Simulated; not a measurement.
Run report: As, single-point calculation

As (R-3m, 16 atoms in the cell), computed with DFT PBEsol, scalar-relativistic, plane waves, PAW, no spin polarisation.

The structure derives from an entry of the Crystallography Open Database. It belongs to a series of runs on one base structure; here: the relaxed cell repeated 8 times, on the trajectory's mesh. Figures and captions count atoms from 1; the log counts them from 0 in places.

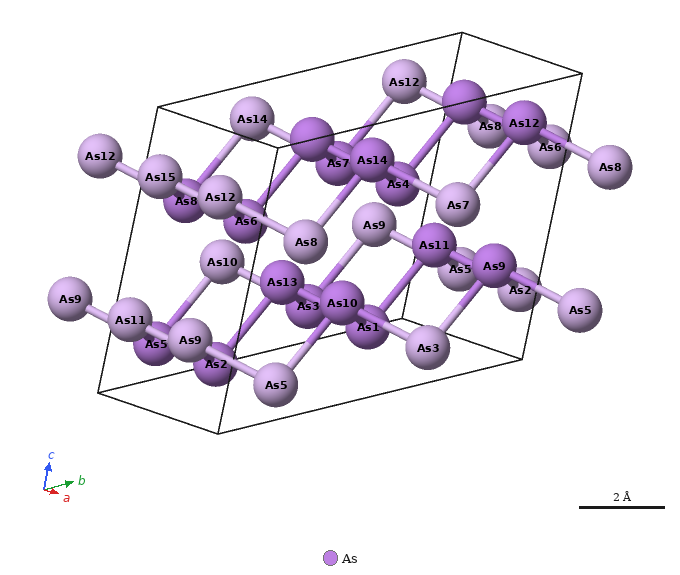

*The structure (ball-and-stick view of the cell of the calculation, seen slightly off an axis; neighbours outside the cell are drawn fainter; atoms are numbered from 1 in the order of the input).*

**Key numbers**

```tsv
quantity	value
outcome	converged
space group (tolerance 0.01 Å)	R-3m (166)
electrons treated	240
free energy	−77008.5891 eV
Fermi energy	10.874 eV
gap on the k-point mesh	none (metallic)
pressure	−0.06 GPa
largest force (length of the vector)	0.076 eV/Å
hardware	4 threads of an x86-64 CPU, shared host
wall time	15 s (CPU time 59 s)
peak memory	1.5 GiB
```

**Input file**
```yaml
crystal:
  lattice:
    - [-3.759498915, -6.5116431318, 0.0]
    - [-7.51899783, 0.0, 0.0]
    - [-3.759498915, -2.1705477106, -6.97154]
  atoms:
    - { symbol: As, position: [0.61377, 0.61377, 0.15869] }
    - { symbol: As, position: [0.61377, 0.11377, 0.15869] }
    - { symbol: As, position: [0.11377, 0.61377, 0.15869] }
    - { symbol: As, position: [0.61377, 0.61377, 0.65869] }
    - { symbol: As, position: [0.11377, 0.11377, 0.15869] }
    - { symbol: As, position: [0.61377, 0.11377, 0.65869] }
    - { symbol: As, position: [0.11377, 0.61377, 0.65869] }
    - { symbol: As, position: [0.11377, 0.11377, 0.65869] }
    - { symbol: As, position: [0.88623, 0.88623, 0.34131] }
    - { symbol: As, position: [0.88623, 0.38623, 0.34131] }
    - { symbol: As, position: [0.38623, 0.88623, 0.34131] }
    - { symbol: As, position: [0.88623, 0.88623, 0.84131] }
    - { symbol: As, position: [0.38623, 0.38623, 0.34131] }
    - { symbol: As, position: [0.88623, 0.38623, 0.84131] }
    - { symbol: As, position: [0.38623, 0.88623, 0.84131] }
    - { symbol: As, position: [0.38623, 0.38623, 0.84131] }
  symmetry: { detect: false }
basis:
  ecutwfc: 420
kpoints:
  mp_grid: { grid: [3, 3, 4], shift: [0.0, 0.0, 0.5] }
hamiltonian:
  xc: pbesol
scf:
  occupations: { method: gaussian, width: 0.1 }
output:
  forces: true
  stress: true
  eigenvalues: true
```

Launch command:
```bash
dft run input.yaml --threads 4 --pin off --max-ram 5120MiB --backend cpu --events-out ev --progress --plain --runs-dir out
```

**Log**
```
Engine: dft, x86_64-unknown-linux-gnu
Pseudopotentials: kind: paw
Pseudopotential: As, paw, valence charge 15, recommended cutoff 420 eV (normal), As.paw
Functional definition: PBEsol
  exchange = pbesol_x
  correlation = pbesol_c
Crystal: 16 atoms, lattice volume = 341.334 Å³
Basis set: ecut = 420 eV, 6689 PW (Γ), exchange–correlation on 108×108×120 points (8 copies of the dense FFT grid, shifted against one another)
Bands: 144, of which v1, the nominal top of the filled ones, is band 120 counted from 1 (119 counted from 0)
Symmetry: 1 space group operations
k-points: 18 of 36 (time reversal used)
Non-local potential: As, projectors of the file, l = 0: 2, l = 1: 2, l = 2: 3, l = 3: 1
PAW form: soft (Blöchl's): semilocal exchange-correlation on the pseudo side does not see the compensation charge
PAW frozen core: As, regenerated for the run's functional, and the local potential with it (the file was generated under x = pbe(κ = 0.804, μ = 0.2195149727645171), c = pbe(β = 0.06672455060314922))
PAW one-centre angular grid: As, 590 points (default); XC on 64 Gauss nodes
Initial density: superposition of atomic densities (neutral atoms: chi_scale 0, normalization atom), corrected by the library's trained network
Initial wavefunctions: pseudopotential atomic-orbital guess
Functional: x = pbesol(κ = 0.804, μ = 0.12345679012345678), c = pbesol(β = 0.046)
SCF iter   1: F=—  HF=-77008.595414 eV  |F-HF|=—  |Δ(HF+E_count)|=         —  Δρ=2.22e-3  dr2=1.32e-2  ethr=1.77e-3  ⟨swp⟩=5.4  Hψ=8993  notcnv=0  defer=2
preconditioner: auto → Kerker (q_TF=auto, 2.573 Å⁻¹)  [metal: Δε(μ)=0.080 eV  Ē_g=9.343 eV  σ=0.100 eV  W_gap=0.43  n_scr=100 (ndim 8)  ℏωp=18.0 eV  f_vac=0.007  D(μ)=2.17/eV (n_scr^D=8)]
SCF iter   2: F=—  HF=-77008.588808 eV  |F-HF|=—  |Δ(HF+E_count)|=   6.61e-3  Δρ=1.44e-3  dr2=6.26e-3  ethr=5.51e-6  ⟨swp⟩=2.0  Hψ=5149  notcnv=0  defer=2
SCF iter   3: F=—  HF=-77008.589115 eV  |F-HF|=—  |Δ(HF+E_count)|=   3.07e-4  Δρ=4.64e-4  dr2=1.04e-3  ethr=2.61e-6  ⟨swp⟩=2.7  Hψ=3009  notcnv=0  defer=2
SCF iter   4: F=—  HF=-77008.589161 eV  |F-HF|=—  |Δ(HF+E_count)|=   4.56e-5  Δρ=1.21e-4  dr2=6.70e-5  ethr=4.32e-7  ⟨swp⟩=2.9  Hψ=4515  notcnv=0  defer=2
SCF iter   5: F=—  HF=-77008.589146 eV  |F-HF|=—  |Δ(HF+E_count)|=   1.51e-5  Δρ=5.17e-5  dr2=6.02e-6  ethr=2.79e-8  ⟨swp⟩=2.0  Hψ=4454  notcnv=0  defer=2
SCF iter   6: F=—  HF=-77008.589132 eV  |F-HF|=—  |Δ(HF+E_count)|=   1.33e-5  Δρ=1.27e-5  dr2=6.61e-7  ethr=2.51e-9  ⟨swp⟩=2.0  Hψ=4452  notcnv=0  defer=2
SCF iter   7: F=—  HF=-77008.589133 eV  |F-HF|=—  |Δ(HF+E_count)|=   1.40e-7  Δρ=4.90e-6  dr2=1.35e-7  ethr=4.17e-11  ⟨swp⟩=8.6  Hψ=11970  notcnv=0
SCF iter   8: F=-77008.589133 eV  HF=-77008.589133 eV  |F-HF|=2.87e-9  |Δ(HF+E_count)|=   7.54e-8  Δρ=2.20e-6  dr2=3.14e-8  ethr=4.17e-11  ⟨swp⟩=4.0  Hψ=8663  notcnv=0
SCF 1 converged in 8 iterations: F = -77008.589133 eV  dr2 = 3.14e-8
  greatest PAW one-centre occupation: 0.999 electrons in one spin orbital (limit 2), on the As atom at site 11 (counted from 0), in its partial waves of l = 2
SCF converged after 8 iterations
Free energy (F): -77008.589133 eV
Harris-Foulkes:  -77008.589133 eV  (|F-HF|=2.87e-9)
Internal energy: -77008.578160 eV  (E = F + TS)
E sigma→0 (E₀):  -77008.583646 eV
Entropy (-TS):   -0.010973 eV (-0.686 meV/atom)
Fermi energy:    10.874480 eV
--- Per-component energies (eV) ---
  E_band       = -3737.512213
  E_kinetic    = 1641.762714
  E_local      = -26563.303070  (includes V_loc(G=0)·N_el)
  E_nonlocal   = -10694.506321
  E_hartree    = 14717.295284
  E_xc         = -1260.260646
  E_vxc        = -1268.638798  (∫ρ·V_xc dr)
  E_paw        = -28678.276085  (= ΣΔE_a)
  E_vpaw       = 3712.588167  (= ΣTr[D̂ρ^β])
  E_aug_tail   = 0.000117  (compensation charges beyond the density's cutoff)
  E_ewald      = -26186.753012
  E_core_change = 15.462859  (= ΣΔE_core)
  E_smearing   = -0.010973  (= −TS)
  E_closure    = 0.000000  (closes the sum)
  Σ components = -77008.589133   (vs F -77008.589133, Δ=0.00e0)
--- Forces (eV/Å), atoms counted from 1 ---
  atom   1  As    -0.01197698    -0.00691472     0.07495170
  atom   2  As    -0.01197602    -0.00691460     0.07495211
  atom   3  As    -0.01197643    -0.00691435     0.07495275
  atom   4  As    -0.01197596    -0.00691491     0.07495384
  atom   5  As    -0.01197660    -0.00691489     0.07495281
  atom   6  As    -0.01197709    -0.00691403     0.07495269
  atom   7  As    -0.01197574    -0.00691513     0.07495280
  atom   8  As    -0.01197724    -0.00691448     0.07495288
  atom   9  As     0.01197675     0.00691486    -0.07495300
  atom  10  As     0.01197632     0.00691501    -0.07495278
  atom  11  As     0.01197664     0.00691424    -0.07495192
  atom  12  As     0.01197633     0.00691489    -0.07495343
  atom  13  As     0.01197638     0.00691448    -0.07495325
  atom  14  As     0.01197672     0.00691403    -0.07495198
  atom  15  As     0.01197581     0.00691495    -0.07495324
  atom  16  As     0.01197722     0.00691471    -0.07495188
  max |Σ_I F_I| component: 1.13e-7 eV/Å
--- Stress (GPa, compression-positive) ---
        0.504577      -0.037861       0.012114
       -0.037861       0.548295       0.006994
        0.012114       0.006994      -1.226281
  P = ⅓ Tr σ = -0.0578 GPa (-0.578 kbar)
--- Band table (eV; the first three rows and the last of 18) ---
  k-point 0: bands = ["-25.5609", "-25.5602", "-25.5581", "-25.5581", "-25.5575", "-25.5483", "-25.5475", "-25.5470", "-25.5470", "-25.5464", "-25.5211", "-25.5208", "-25.5208", "-25.5176", "-25.5173", "-25.5173", "-25.5156", "-25.5146", "-25.5108", "-25.5097", "-25.5013", "-25.5013", "-25.5006", "-25.4991", "-25.4991", "-25.4983", "-25.4858", "-25.4815", "-25.4809", "-25.4806", "-25.4806", "-25.4798", "-25.4794", "-25.4790", "-25.4790", "-25.4790", "-25.4790", "-25.4773", "-25.4764", "-25.4764", "-25.4743", "-25.4733", "-25.4733", "-25.4709", "-25.4709", "-25.4705", "-25.4692", "-25.4692", "-25.4690", "-25.4673", "-25.4665", "-25.4665", "-25.4555", "-25.4555", "-25.4554", "-25.4506", "-25.4504", "-25.4504", "-25.4503", "-25.4490", "-25.4477", "-25.4464", "-25.4401", "-25.4361", "-25.4333", "-25.4333", "-25.4326", "-25.4319", "-25.4319", "-25.4313", "-25.4198", "-25.4198", "-25.4194", "-25.4175", "-25.4169", "-25.4052", "-25.4052", "-25.4048", "-25.4030", "-25.4024", "-4.2972", "-3.0352", "-1.5687", "-1.5687", "-1.5678", "-1.5278", "-1.5278", "-1.5270", "-0.3398", "-0.3387", "-0.3387", "0.7597", "1.0277", "1.0293", "1.0293", "4.6961", "4.6962", "4.6962", "4.7067", "6.5666", "6.5666", "6.5671", "6.6510", "6.6510", "6.6511", "7.7001", "7.7007", "7.7007", "7.9228", "7.9228", "7.9231", "8.4193", "8.7718", "8.7727", "9.0321", "9.0330", "9.7109", "9.7109", "9.7116", "10.1436", "11.0794", "11.0794", "11.0799", "11.4142", "11.4145", "11.4145", "11.5147", "11.5155", "12.1423", "12.1424", "12.1424", "12.2808", "12.2808", "12.2819", "12.5434", "12.5449", "13.6075", "13.6088", "16.0255", "16.0257", "16.0257", "17.3458", "17.3458", "17.3465"]
  k-point 1: bands = ["-25.5575", "-25.5567", "-25.5550", "-25.5550", "-25.5544", "-25.5522", "-25.5514", "-25.5504", "-25.5504", "-25.5498", "-25.5200", "-25.5198", "-25.5198", "-25.5186", "-25.5183", "-25.5183", "-25.5143", "-25.5132", "-25.5122", "-25.5112", "-25.5009", "-25.5009", "-25.5001", "-25.5000", "-25.5000", "-25.4992", "-25.4844", "-25.4824", "-25.4811", "-25.4804", "-25.4802", "-25.4802", "-25.4796", "-25.4796", "-25.4768", "-25.4766", "-25.4766", "-25.4764", "-25.4755", "-25.4755", "-25.4752", "-25.4742", "-25.4742", "-25.4730", "-25.4729", "-25.4729", "-25.4687", "-25.4687", "-25.4686", "-25.4682", "-25.4681", "-25.4681", "-25.4535", "-25.4533", "-25.4533", "-25.4516", "-25.4514", "-25.4514", "-25.4497", "-25.4486", "-25.4484", "-25.4473", "-25.4389", "-25.4372", "-25.4329", "-25.4329", "-25.4324", "-25.4324", "-25.4323", "-25.4317", "-25.4152", "-25.4152", "-25.4147", "-25.4128", "-25.4123", "-25.4092", "-25.4092", "-25.4087", "-25.4069", "-25.4063", "-4.0194", "-3.5251", "-1.6070", "-1.6070", "-1.6062", "-1.5833", "-1.5833", "-1.5825", "0.0701", "0.0712", "0.0712", "0.6292", "0.6305", "0.6305", "1.8026", "3.3118", "5.2241", "5.2244", "5.2244", "6.3423", "6.3429", "6.3429", "6.9364", "6.9364", "6.9366", "7.3132", "7.3132", "7.3138", "7.4382", "7.4382", "7.4384", "8.4183", "8.4183", "8.4189", "8.8189", "8.8197", "8.9209", "8.9218", "9.3294", "9.9236", "12.0594", "12.0602", "12.3817", "12.3817", "12.3826", "12.6353", "12.6545", "12.6863", "12.6863", "12.6874", "12.8966", "12.8976", "13.1884", "13.1884", "13.1884", "13.4629", "13.4634", "13.4634", "14.7011", "14.7012", "14.7012", "15.8882", "15.8890", "15.8890"]
  k-point 2: bands = ["-25.5597", "-25.5579", "-25.5563", "-25.5560", "-25.5517", "-25.5510", "-25.5508", "-25.5486", "-25.5486", "-25.5423", "-25.5327", "-25.5269", "-25.5162", "-25.5161", "-25.5134", "-25.5126", "-25.5126", "-25.5091", "-25.5089", "-25.5075", "-25.5057", "-25.5050", "-25.5015", "-25.5008", "-25.4992", "-25.4986", "-25.4947", "-25.4928", "-25.4911", "-25.4905", "-25.4897", "-25.4889", "-25.4836", "-25.4803", "-25.4775", "-25.4766", "-25.4766", "-25.4757", "-25.4747", "-25.4745", "-25.4712", "-25.4709", "-25.4703", "-25.4701", "-25.4699", "-25.4698", "-25.4660", "-25.4655", "-25.4637", "-25.4607", "-25.4591", "-25.4560", "-25.4527", "-25.4510", "-25.4507", "-25.4505", "-25.4500", "-25.4498", "-25.4485", "-25.4481", "-25.4468", "-25.4467", "-25.4431", "-25.4406", "-25.4347", "-25.4343", "-25.4342", "-25.4340", "-25.4320", "-25.4234", "-25.4218", "-25.4179", "-25.4169", "-25.4161", "-25.4158", "-25.4102", "-25.4088", "-25.4085", "-25.4056", "-25.4042", "-3.9868", "-2.7190", "-2.6378", "-2.2665", "-1.8369", "-1.8367", "-1.4827", "-1.4822", "0.2711", "0.2714", "0.7706", "0.8324", "0.8333", "1.2072", "1.6779", "3.9363", "4.6357", "4.6362", "4.9309", "6.1536", "6.1545", "6.4130", "6.4135", "6.4273", "6.9422", "7.2013", "7.3980", "7.6182", "7.6184", "8.0233", "8.0239", "8.1750", "8.2211", "8.2699", "8.3349", "8.6027", "8.6029", "8.8945", "9.6812", "10.3914", "10.8304", "11.5247", "11.5252", "12.1326", "12.5212", "12.5697", "12.5835", "12.6384", "12.6751", "12.6761", "12.7207", "12.9260", "13.5561", "13.5573", "13.8348", "13.8349", "13.8386", "14.7099", "14.8818", "14.8821", "15.5475", "16.2737", "16.2745", "16.3519"]
  k-point 17: bands = ["-25.5570", "-25.5563", "-25.5550", "-25.5546", "-25.5539", "-25.5538", "-25.5520", "-25.5517", "-25.5348", "-25.5348", "-25.5331", "-25.5324", "-25.5322", "-25.5320", "-25.5085", "-25.5075", "-25.5066", "-25.5066", "-25.5057", "-25.5054", "-25.5015", "-25.5010", "-25.5007", "-25.5000", "-25.4998", "-25.4994", "-25.4962", "-25.4960", "-25.4917", "-25.4917", "-25.4903", "-25.4901", "-25.4891", "-25.4891", "-25.4828", "-25.4823", "-25.4782", "-25.4782", "-25.4780", "-25.4779", "-25.4775", "-25.4775", "-25.4655", "-25.4654", "-25.4615", "-25.4612", "-25.4609", "-25.4609", "-25.4606", "-25.4601", "-25.4510", "-25.4509", "-25.4509", "-25.4505", "-25.4504", "-25.4501", "-25.4495", "-25.4487", "-25.4483", "-25.4482", "-25.4477", "-25.4474", "-25.4440", "-25.4440", "-25.4395", "-25.4393", "-25.4283", "-25.4280", "-25.4279", "-25.4271", "-25.4236", "-25.4226", "-25.4144", "-25.4143", "-25.4142", "-25.4131", "-25.4096", "-25.4086", "-25.4083", "-25.4078", "-3.2754", "-3.2165", "-2.8820", "-2.7290", "-2.2480", "-2.1285", "-0.6181", "-0.6066", "-0.4746", "-0.4613", "0.9796", "1.1311", "1.7477", "1.9431", "2.3695", "2.4459", "4.7743", "4.8375", "5.1732", "5.2752", "5.9422", "6.2809", "6.3142", "6.4150", "6.6149", "6.9076", "6.9092", "7.0100", "7.0112", "7.0829", "7.8570", "8.1428", "8.3186", "8.5354", "9.0685", "9.1888", "9.2031", "9.2320", "9.8836", "10.0971", "11.6947", "11.8380", "11.9565", "11.9963", "12.0657", "12.4570", "12.4791", "12.8740", "12.9377", "13.0395", "13.6211", "13.9651", "13.9984", "14.1301", "14.3043", "14.4834", "14.7915", "14.9031", "14.9785", "15.2085", "15.3649", "15.4927", "15.7944", "15.8512"]
```
